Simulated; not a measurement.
# Monte Carlo simulation of the spins in CaNi₅

CaNi₅ in the hexagonal space group P6/mmm, with a = 4.875 Å and c = 3.895 Å. Classical Heisenberg spins (480 of them), simulated by Monte Carlo with exchange couplings computed with PBE.

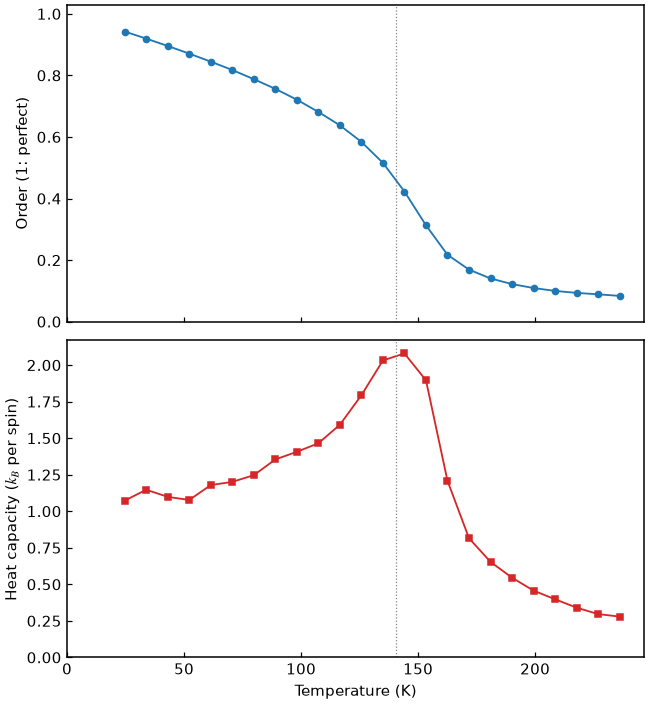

The heat capacity peaks near 141 K, where the ferromagnetic order breaks down; the grid of temperatures makes this uncertain by some 9 K. Mean-field theory with the same couplings puts the transition at 206 K, about 50 % higher, because it leaves out the fluctuations of neighbouring spins. Couplings and temperature belong to the order that was computed; the real material may order differently. Above the peak a little order remains because the simulated piece of crystal is finite, and the scatter of the points is statistical. Towards low temperature the heat capacity tends to one k_B per spin, not to zero: the spins are classical vectors.

Whether CaNi₅ takes this structure at room conditions isn't tested here.

Cost of the run (SCF, exchange couplings and bands, from a saved state, PBE, spin-polarised, CaNi5, 6 atoms, k-mesh 8×8×10, cutoff 420 eV): 40 min of wall time on 4 threads of Intel Xeon 6975P-C (Granite Rapids), shared host. The earlier runs whose files it reads are not counted.
